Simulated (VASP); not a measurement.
# Band structures of CdS and CdSe

CdS and CdSe in one structure type (P6₃mc), both calculated in VASP with the PBE functional. They differ in one element alone, S and Se, which stand in one column of the periodic table. Each panel has its zero at its own valence-band top.

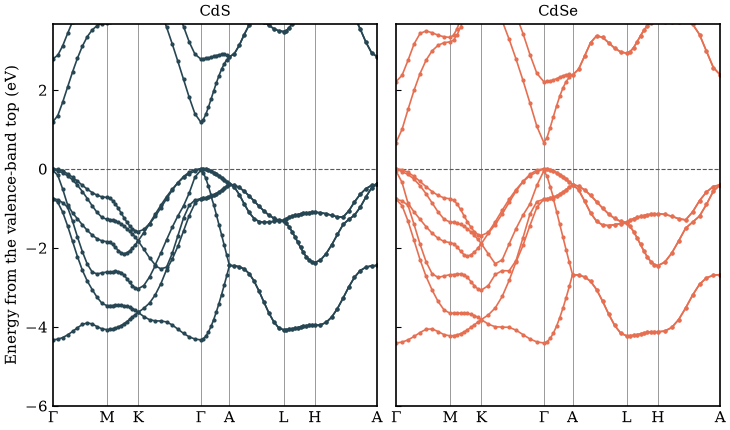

| compound | a (Å) | gap on the path (eV) | kind | valence top | conduction bottom |
| --- | --- | --- | --- | --- | --- |
| CdS | 4.15 | 1.19 | direct | Γ | Γ |
| CdSe | 4.30 | 0.66 | direct | Γ | Γ |

From CdS to CdSe the gap falls, from 1.19 to 0.66 eV. Both gaps are direct on this path. Spin–orbit coupling is left out, which matters most for the heaviest of them.

Run times and hardware (VASP, SCF and bands, PBE, 4 atoms, k-mesh 6×6×4), on shared hosts:

| formula | cutoff | hardware | wall time |
| --- | --- | --- | --- |
| CdS | 330 eV | 8 MPI ranks of Intel Xeon 6975P-C (Granite Rapids) | 13 s |
| CdSe | 350 eV | 8 MPI ranks of Intel Xeon Platinum 8259CL at 2.50GHz (Skylake/Cascade Lake) | 19 s |
